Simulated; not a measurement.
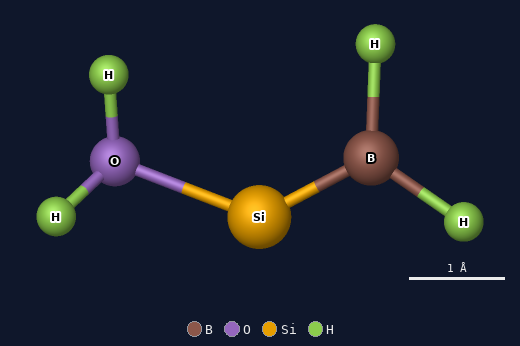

The structure as given in the input (ball-and-stick view, seen on its broad side).

## Geometry relaxation, with input and output: BSiH4O

The run: geometry relaxation of BSiH4O, multiplicity 2. Method and program: UKS PBE-D4/def2-SVP.

Figures and captions count atoms from 1; the log counts them from 0 in places.

Input file:
```yaml
crystal:
  periodic: [false, false, false]
  atoms:
    - {symbol: B, position_ang: [-1.136676, 0.248075, -0.652439]}
    - {symbol: O, position_ang: [0.988319, -0.566212, 0.888230]}
    - {symbol: Si, position_ang: [-0.144982, -0.607571, -0.324123]}
    - {symbol: H, position_ang: [-1.855956, -0.049607, -1.563308]}
    - {symbol: H, position_ang: [-1.274716, 1.273867, -0.037900]}
    - {symbol: H, position_ang: [1.112814, 0.345978, 1.193695]}
    - {symbol: H, position_ang: [1.807573, -0.937464, 0.525057]}
basis:
  gaussian: {orbitals: def2-SVP}
magnetization: {spin_polarized: true, initial_magnetization: 1}
hamiltonian: {xc: pbe, dispersion: d4}
relax: {f_tol: 0.03, max_steps: 250}
```

Command:
```bash
dft run in.yaml --threads 2 --pin off --events-out ev --progress --plain --max-ram 4352MiB
```

What the program printed:
```
Functional definition: PBE
  name "PBE"
  cite "Perdew, Burke & Ernzerhof, Phys. Rev. Lett. 77, 3865 (1996) doi:10.1103/PhysRevLett.77.3865"
  parent pbe
  parameter kappa = 0.804
  parameter beta = 0.06672455060314922
  exchange = pbe_x(kappa = kappa, mu = beta*pi^2/3)
  correlation = pbe_c(beta = beta)
725 factors; their error is unknown
mean field evaluation 1: about -10626.8271 eV, gradient 5.2e1 eV
mean field evaluation 2: about -10550.2458 eV, gradient 8.8e1 eV
mean field evaluation 4: about -10642.3196 eV, gradient 1.7e1 eV
mean field evaluation 8: about -10643.5493 eV, gradient 2.1e-1 eV
mean field evaluation 16: about -10643.5067 eV, gradient 4.7e-4 eV
mean field -10643.50673743 eV, -391.1416581725 hartree, gradient 1.5e-5 eV, S^2 0.754502; 1 other end points of the search recorded, 0 dependent functions left out
the calculation of the forces begins
reference -10643.50676956 eV, -391.1416593533 hartree; 16, 15 occupied and 50, 51 virtual orbitals, 725 factors
relax step   1: F+E_penalty+E_count = -10643.61925839 eV  Δ(F+E_penalty+E_count) = +0.000e0 eV  max|allowed force component| = 2.296e1 eV/Å  Δτ_max = 0.0000 Å  (44 SCF iters, accepted)
these checks for a lower state are left out or cut short: starts, cluster_reference, orbital_swaps, neighbouring_geometries, increment
725 factors; their error is unknown
mean field evaluation 32: about -10647.8518 eV, gradient 1.2e-5 eV
mean field -10647.85176568 eV, -391.3013350154 hartree, gradient 1.2e-5 eV, S^2 0.755797; 0 other end points of the search recorded, 0 dependent functions left out
the calculation of the forces begins
reference -10647.85179774 eV, -391.3013361939 hartree; 16, 15 occupied and 50, 51 virtual orbitals, 725 factors
relax step   2: F+E_penalty+E_count = -10647.96110812 eV  Δ(F+E_penalty+E_count) = -4.342e0 eV  max|allowed force component| = 9.664e0 eV/Å  Δτ_max = 0.1325 Å  (43 SCF iters, accepted)
these checks for a lower state are left out or cut short: starts, cluster_reference, orbital_swaps, neighbouring_geometries, increment
725 factors; their error is unknown
mean field -10650.02230867 eV, -391.3811009991 hartree, gradient 8.6e-6 eV, S^2 0.758934; 0 other end points of the search recorded, 0 dependent functions left out
the calculation of the forces begins
reference -10650.02234130 eV, -391.3811021984 hartree; 16, 15 occupied and 50, 51 virtual orbitals, 725 factors
relax step   3: F+E_penalty+E_count = -10650.12823905 eV  Δ(F+E_penalty+E_count) = -2.167e0 eV  max|allowed force component| = 4.337e0 eV/Å  Δτ_max = 0.1846 Å  (49 SCF iters, accepted)
these checks for a lower state are left out or cut short: starts, cluster_reference, orbital_swaps, neighbouring_geometries, increment
725 factors; their error is unknown
mean field -10650.83535223 eV, -391.4109797988 hartree, gradient 2.8e-5 eV, S^2 0.757455; 0 other end points of the search recorded, 0 dependent functions left out
the calculation of the forces begins
reference -10650.83538482 eV, -391.4109809966 hartree; 16, 15 occupied and 50, 51 virtual orbitals, 725 factors
relax step   4: F+E_penalty+E_count = -10650.93977797 eV  Δ(F+E_penalty+E_count) = -8.115e-1 eV  max|allowed force component| = 1.440e0 eV/Å  Δτ_max = 0.1945 Å  (38 SCF iters, accepted)
these checks for a lower state are left out or cut short: starts, cluster_reference, orbital_swaps, neighbouring_geometries, increment
725 factors; their error is unknown
mean field -10651.04746868 eV, -391.4187749346 hartree, gradient 2.5e-5 eV, S^2 0.754127; 0 other end points of the search recorded, 0 dependent functions left out
the calculation of the forces begins
reference -10651.04750167 eV, -391.4187761470 hartree; 16, 15 occupied and 50, 51 virtual orbitals, 725 factors
relax step   5: F+E_penalty+E_count = -10651.15176499 eV  Δ(F+E_penalty+E_count) = -2.120e-1 eV  max|allowed force component| = 7.155e-1 eV/Å  Δτ_max = 0.1988 Å  (38 SCF iters, accepted)
these checks for a lower state are left out or cut short: starts, cluster_reference, orbital_swaps, neighbouring_geometries, increment
725 factors; their error is unknown
mean field evaluation 64: about -10651.1361 eV, gradient 1.5e-1 eV
mean field -10651.13744375 eV, -391.4220814575 hartree, gradient 2.7e-5 eV, S^2 0.753569; 0 other end points of the search recorded, 0 dependent functions left out
the calculation of the forces begins
reference -10651.13747672 eV, -391.4220826692 hartree; 16, 15 occupied and 50, 51 virtual orbitals, 725 factors
relax step   6: F+E_penalty+E_count = -10651.24331770 eV  Δ(F+E_penalty+E_count) = -9.155e-2 eV  max|allowed force component| = 5.077e-1 eV/Å  Δτ_max = 0.1604 Å  (33 SCF iters, accepted)
these checks for a lower state are left out or cut short: starts, cluster_reference, orbital_swaps, neighbouring_geometries, increment
725 factors; their error is unknown
mean field -10651.18069003 eV, -391.4236707292 hartree, gradient 1.3e-5 eV, S^2 0.753424; 0 other end points of the search recorded, 0 dependent functions left out
the calculation of the forces begins
reference -10651.18072276 eV, -391.4236719317 hartree; 16, 15 occupied and 50, 51 virtual orbitals, 725 factors
relax step   7: F+E_penalty+E_count = -10651.28833854 eV  Δ(F+E_penalty+E_count) = -4.502e-2 eV  max|allowed force component| = 6.403e-1 eV/Å  Δτ_max = 0.1955 Å  (33 SCF iters, accepted)
these checks for a lower state are left out or cut short: starts, cluster_reference, orbital_swaps, neighbouring_geometries, increment
725 factors; their error is unknown
mean field -10651.20675177 eV, -391.4246284803 hartree, gradient 1.8e-5 eV, S^2 0.753394; 0 other end points of the search recorded, 0 dependent functions left out
the calculation of the forces begins
reference -10651.20678400 eV, -391.4246296647 hartree; 16, 15 occupied and 50, 51 virtual orbitals, 725 factors
relax step   8: F+E_penalty+E_count = -10651.31502686 eV  Δ(F+E_penalty+E_count) = -2.669e-2 eV  max|allowed force component| = 2.072e-1 eV/Å  Δτ_max = 0.1146 Å  (33 SCF iters, accepted)
these checks for a lower state are left out or cut short: starts, cluster_reference, orbital_swaps, neighbouring_geometries, increment
725 factors; their error is unknown
mean field -10651.22679587 eV, -391.4253650874 hartree, gradient 2.3e-5 eV, S^2 0.753352; 0 other end points of the search recorded, 0 dependent functions left out
the calculation of the forces begins
reference -10651.22682795 eV, -391.4253662663 hartree; 16, 15 occupied and 50, 51 virtual orbitals, 725 factors
relax step   9: F+E_penalty+E_count = -10651.33697162 eV  Δ(F+E_penalty+E_count) = -2.194e-2 eV  max|allowed force component| = 1.853e-1 eV/Å  Δτ_max = 0.1985 Å  (32 SCF iters, accepted)
these checks for a lower state are left out or cut short: starts, cluster_reference, orbital_swaps, neighbouring_geometries, increment
725 factors; their error is unknown
mean field evaluation 96: about -10651.2321 eV, gradient 1.9e-5 eV
mean field -10651.23208507 eV, -391.4255594620 hartree, gradient 1.9e-5 eV, S^2 0.753384; 0 other end points of the search recorded, 0 dependent functions left out
the calculation of the forces begins
reference -10651.23211701 eV, -391.4255606356 hartree; 16, 15 occupied and 50, 51 virtual orbitals, 725 factors
relax step  10: F+E_penalty+E_count = -10651.34299191 eV  Δ(F+E_penalty+E_count) = -6.020e-3 eV  max|allowed force component| = 3.757e-1 eV/Å  Δτ_max = 0.1273 Å  (32 SCF iters, accepted)
these checks for a lower state are left out or cut short: starts, cluster_reference, orbital_swaps, neighbouring_geometries, increment
725 factors; their error is unknown
mean field -10651.23850571 eV, -391.4257954160 hartree, gradient 1.2e-5 eV, S^2 0.753400; 0 other end points of the search recorded, 0 dependent functions left out
the calculation of the forces begins
reference -10651.23853760 eV, -391.4257965880 hartree; 16, 15 occupied and 50, 51 virtual orbitals, 725 factors
relax step  11: F+E_penalty+E_count = -10651.34927341 eV  Δ(F+E_penalty+E_count) = -6.281e-3 eV  max|allowed force component| = 1.241e-1 eV/Å  Δτ_max = 0.0278 Å  (33 SCF iters, accepted)
these checks for a lower state are left out or cut short: starts, cluster_reference, orbital_swaps, neighbouring_geometries, increment
725 factors; their error is unknown
mean field -10651.23939041 eV, -391.4258279281 hartree, gradient 1.2e-5 eV, S^2 0.753423; 0 other end points of the search recorded, 0 dependent functions left out
the calculation of the forces begins
reference -10651.23942231 eV, -391.4258291004 hartree; 16, 15 occupied and 50, 51 virtual orbitals, 725 factors
relax step  12: F+E_penalty+E_count = -10651.35024878 eV  Δ(F+E_penalty+E_count) = -9.754e-4 eV  max|allowed force component| = 1.892e-2 eV/Å  Δτ_max = 0.0276 Å  (33 SCF iters, accepted)
725 factors; their error is unknown
mean field evaluation 128: about -10651.2394 eV, gradient 3.4e-4 eV
```

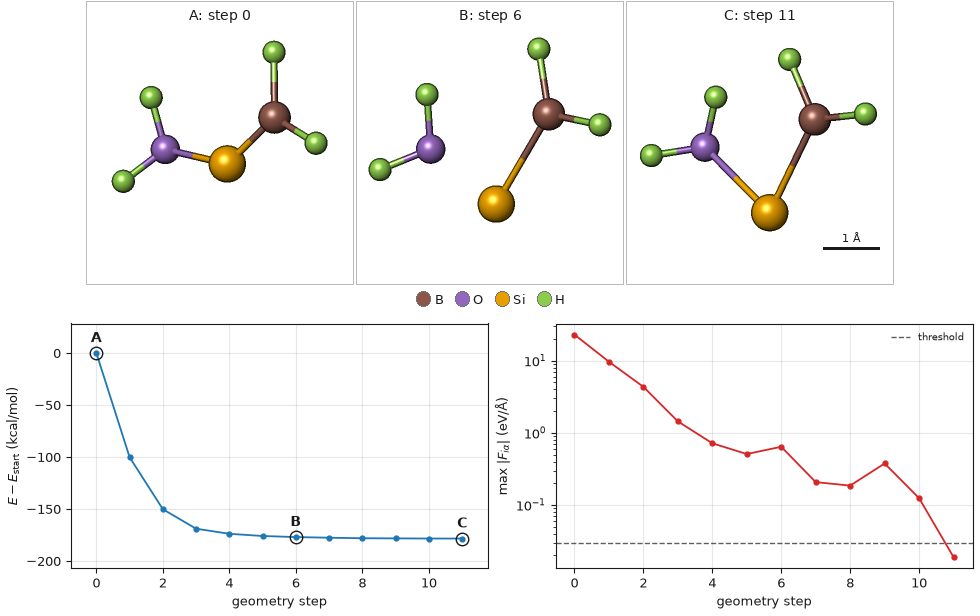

Frames of the relaxation (ball-and-stick view, seen at a tilt) above the curves, on which the letters mark them (the first geometry is step 0 here and step 1 in the log).

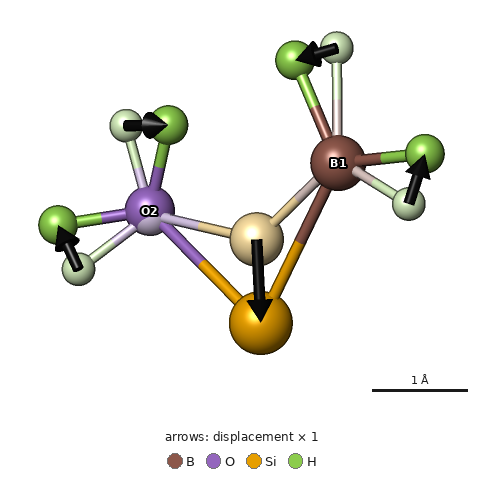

Start (faint) and end (solid) with the displacements as black arrows, at true length (ball-and-stick view, seen at a tilt). The two geometries are laid on each other by the best rigid fit. The largest move after the best rigid fit is that of Si3, 0.88 Å. By element the largest moves are Si 0.88 Å, H 0.56 Å, O 0.05 Å, B 0.04 Å. Among the contacts that change: B1–Si3 1.350 → 1.971 Å, O2–Si3 1.660 → 2.076 Å, B1–H5 1.204 → 1.245 Å, B1–H4 1.198 → 1.220 Å. Among the angles that change: B1–Si3–O2 131.5° → 86.3°, Si3–O2–H7 107.1° → 116.1°, Si3–O2–H6 109.9° → 100.9°. Over 11 geometry steps the energy falls by 178.3 kcal/mol. The largest force component goes from 23 to 0.019 eV/Å. (Atoms are counted from 1 in the order of the input.)

```
mean field -10651.23939041 eV, -391.4258279281 hartree, gradient 1.3e-5 eV, S^2 0.753423; 2 other end points of the search recorded, 0 dependent functions left out
the calculation of the forces begins
reference -10651.23942231 eV, -391.4258291004 hartree; 16, 15 occupied and 50, 51 virtual orbitals, 725 factors
Total energy: -10651.35028068 eV, -391.4299030705 hartree
Atom 0 at    -1.136427     0.218911    -0.669947 Å, force     0.001167    -0.001217     0.006857 eV/Å
Atom 1 at     0.994305    -0.548848     0.923091 Å, force    -0.003089    -0.018920    -0.014901 eV/Å
Atom 2 at    -0.026789    -1.409945    -0.666102 Å, force    -0.001691     0.005136     0.015060 eV/Å
Atom 3 at    -2.092293     0.430931    -1.397201 Å, force     0.012948     0.004162    -0.001910 eV/Å
Atom 4 at    -0.845020     1.151383     0.101460 Å, force     0.000679    -0.008883     0.000933 eV/Å
Atom 5 at     0.635018     0.372912     0.899750 Å, force    -0.013491     0.012110    -0.001452 eV/Å
Atom 6 at     1.967582    -0.508279     0.838161 Å, force     0.003476     0.007612    -0.004588 eV/Å
Dipole moment:     0.670596     0.271169     0.411059 e Å
```

Trajectory as extended XYZ (Å, eV, eV/Å), 12 frames, from step=1 to step=12:
```
7
Properties=species:S:1:pos:R:3:forces:R:3 step=1 energy=-10643.61926
B    -1.1367    0.2481   -0.6524  -22.9630  20.0723  -7.3160
O     0.9883   -0.5662    0.8882    2.8851  -0.3030   3.8726
Si   -0.1450   -0.6076   -0.3241   18.9880 -21.3272   2.7748
H    -1.8560   -0.0496   -1.5633   -0.1535   0.1595  -0.1207
H    -1.2747    1.2739   -0.0379   -0.2101   0.3745   0.0274
H     1.1128    0.3460    1.1937    0.5891   1.1334   0.7374
H     1.8076   -0.9375    0.5251    0.8645  -0.1095   0.0245
7
Properties=species:S:1:pos:R:3:forces:R:3 step=2 energy=-10647.96111
B    -1.2478    0.2813   -0.6957   -9.6635   8.7393  -2.5917
O     1.0781   -0.5954    0.9325    1.8257   0.4547   2.4645
Si   -0.1228   -0.6855   -0.3339    7.4644  -9.6319  -0.0493
H    -1.9587    0.0067   -1.6230   -0.1467  -0.0793  -0.1919
H    -1.3764    1.3306   -0.1012   -0.0156   0.2755   0.0348
H     1.2028    0.3300    1.2618    0.3332   0.0513   0.2139
H     1.9212   -0.9605    0.5886    0.2025   0.1903   0.1197
7
Properties=species:S:1:pos:R:3:forces:R:3 step=3 energy=-10650.12824
B    -1.3778    0.2892   -0.7091   -3.2991   3.8607   0.4344
O     1.1589   -0.6391    0.9689    0.7633   1.1121   1.2875
Si   -0.0841   -0.8103   -0.4458    2.9790  -4.3375  -1.4057
H    -2.1386    0.0481   -1.6271    0.0150  -0.0638   0.0098
H    -1.3312    1.4341   -0.2119   -0.0726  -0.2463  -0.3759
H     1.2000    0.2666    1.3991    0.1758  -0.5252  -0.0291
H     2.0693   -0.8815    0.6551   -0.5614   0.2000   0.0791
7
Properties=species:S:1:pos:R:3:forces:R:3 step=4 energy=-10650.93978
B    -1.4450    0.3031   -0.6569    0.0969   1.4403   0.2336
O     1.1701   -0.6302    0.9943    0.6370   0.9788   0.5428
Si   -0.0308   -0.9436   -0.5771    0.3358  -1.4051  -0.7984
H    -2.1796    0.0777   -1.6138   -0.0904   0.0129   0.1722
H    -1.3170    1.4842   -0.2479   -0.3527  -0.5273  -0.0867
H     1.2071    0.2708    1.4348   -0.0020  -0.6618  -0.2754
H     2.0916   -0.8549    0.6959   -0.6246   0.1621   0.2119
7
Properties=species:S:1:pos:R:3:forces:R:3 step=5 energy=-10651.15177
B    -1.3805    0.3468   -0.6834    0.7155  -0.0317  -0.1410
O     1.1601   -0.5996    1.0013    0.5025   0.4094   0.0404
Si   -0.0101   -1.1183   -0.6697   -0.5730   0.4108   0.0568
H    -2.2029    0.1140   -1.5775    0.0194   0.1289   0.2249
H    -1.3490    1.4942   -0.1858   -0.1238  -0.5726  -0.0677
H     1.1940    0.3141    1.3946   -0.1044  -0.5119  -0.3561
H     2.0848   -0.8443    0.7497   -0.4361   0.1671   0.2428
7
Properties=species:S:1:pos:R:3:forces:R:3 step=6 energy=-10651.24332
B    -1.2831    0.3380   -0.7044    0.0340  -0.0549  -0.0302
O     1.1233   -0.5872    0.9702    0.3301   0.4296   0.0592
Si   -0.0200   -1.1811   -0.6821   -0.2139   0.1881   0.0205
H    -2.1960    0.1622   -1.5213    0.1601   0.1063   0.1309
H    -1.2812    1.4243   -0.1079    0.0404  -0.2919  -0.0551
H     1.0854    0.3551    1.2839   -0.0235  -0.5077  -0.2812
H     2.0679   -0.8042    0.7909   -0.3273   0.1306   0.1559
7
Properties=species:S:1:pos:R:3:forces:R:3 step=7 energy=-10651.28834
B    -1.2290    0.3034   -0.6837   -0.2813   0.0290  -0.1571
O     1.0788   -0.5589    0.9326    0.3087   0.4843   0.0740
Si   -0.0255   -1.2349   -0.6981    0.0466  -0.0315   0.0484
H    -2.1560    0.2310   -1.4968    0.1503   0.0723   0.1136
H    -1.2022    1.3305   -0.0053    0.0846  -0.0831   0.0281
H     0.9934    0.4152    1.1222    0.0567  -0.6403  -0.1887
H     2.0369   -0.7792    0.8584   -0.3657   0.1693   0.0817
7
Properties=species:S:1:pos:R:3:forces:R:3 step=8 energy=-10651.31503
B    -1.2230    0.2797   -0.6861   -0.0660   0.0127  -0.0043
O     1.0717   -0.5537    0.9324   -0.0265   0.0179  -0.0048
Si   -0.0398   -1.2771   -0.6629    0.0530  -0.2072  -0.1023
H    -2.1330    0.3038   -1.5077    0.0568   0.0274   0.0534
H    -1.1323    1.2592    0.0508    0.0373   0.0467   0.0449
H     0.9177    0.4095    1.0415    0.0382   0.0308   0.0041
H     2.0350   -0.7144    0.8612   -0.0929   0.0717   0.0090
7
Properties=species:S:1:pos:R:3:forces:R:3 step=9 energy=-10651.33697
B    -1.1684    0.2352   -0.6584   -0.1758   0.0091  -0.1853
O     1.0110   -0.5252    0.9035    0.0861  -0.0608   0.0283
Si   -0.0472   -1.3749   -0.6641    0.0552   0.0230   0.0594
H    -2.0734    0.3902   -1.4734    0.0736   0.0377   0.1356
H    -0.9847    1.1627    0.1419    0.0262  -0.0059  -0.0245
H     0.7748    0.4316    0.9200   -0.0304  -0.0470  -0.0294
H     1.9843   -0.6126    0.8597   -0.0348   0.0438   0.0159
7
Properties=species:S:1:pos:R:3:forces:R:3 step=10 energy=-10651.34299
B    -1.1398    0.2137   -0.6658   -0.1750   0.0821  -0.1183
O     0.9939   -0.5359    0.9012    0.2191   0.2614   0.0275
Si   -0.0462   -1.4227   -0.6567    0.0515   0.0668   0.0597
H    -2.0751    0.4399   -1.4310    0.1478  -0.0112   0.1555
H    -0.8640    1.1305    0.1363   -0.0249  -0.0463  -0.0760
H     0.6514    0.4020    0.9094    0.1134  -0.3757  -0.0634
H     1.9763   -0.5203    0.8357   -0.3319   0.0230   0.0151
7
Properties=species:S:1:pos:R:3:forces:R:3 step=11 energy=-10651.34927
B    -1.1406    0.2186   -0.6677   -0.0506   0.0244  -0.0285
O     0.9985   -0.5450    0.9109    0.0394   0.0981   0.0267
Si   -0.0368   -1.4128   -0.6577    0.0112   0.0208   0.0090
H    -2.0818    0.4324   -1.4171    0.0368  -0.0046   0.0362
H    -0.8687    1.1479    0.1151    0.0121  -0.0228  -0.0138
H     0.6511    0.3843    0.9099    0.0301  -0.1241  -0.0273
H     1.9746   -0.5184    0.8357   -0.0789   0.0081  -0.0023
7
Properties=species:S:1:pos:R:3:forces:R:3 step=12 energy=-10651.35025
B    -1.1364    0.2189   -0.6699    0.0012  -0.0012   0.0069
O     0.9943   -0.5488    0.9231   -0.0031  -0.0189  -0.0149
Si   -0.0268   -1.4099   -0.6661   -0.0017   0.0051   0.0151
H    -2.0923    0.4309   -1.3972    0.0129   0.0042  -0.0019
H    -0.8450    1.1514    0.1015    0.0007  -0.0089   0.0009
H     0.6350    0.3729    0.8998   -0.0135   0.0121  -0.0015
H     1.9676   -0.5083    0.8382    0.0035   0.0076  -0.0046
```

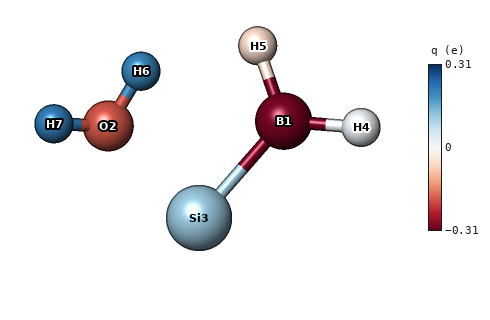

Mulliken charges, as the colour of each atom (ball-and-stick view, seen on its broad side; atoms are numbered from 1 in the order of the input). By element: B −0.29, O −0.19, Si +0.11 and H −0.05 to +0.21 e.

Results in brief:

```tsv
quantity	value
outcome	converged
total energy	−10651.3503 eV
mean-field energy	−10651.2394 eV
dispersion energy	−0.1109 eV
⟨S²⟩	0.753
SCF solution under orbital rotations	stable
largest force (length of the vector) at the end	0.024 eV/Å
dipole moment	4.00 D
hardware	2 threads of Arm Neoverse V1, 23 GiB of memory available, shared host
wall time	21 s (CPU time 38 s)
peak memory	0.15 GiB
```
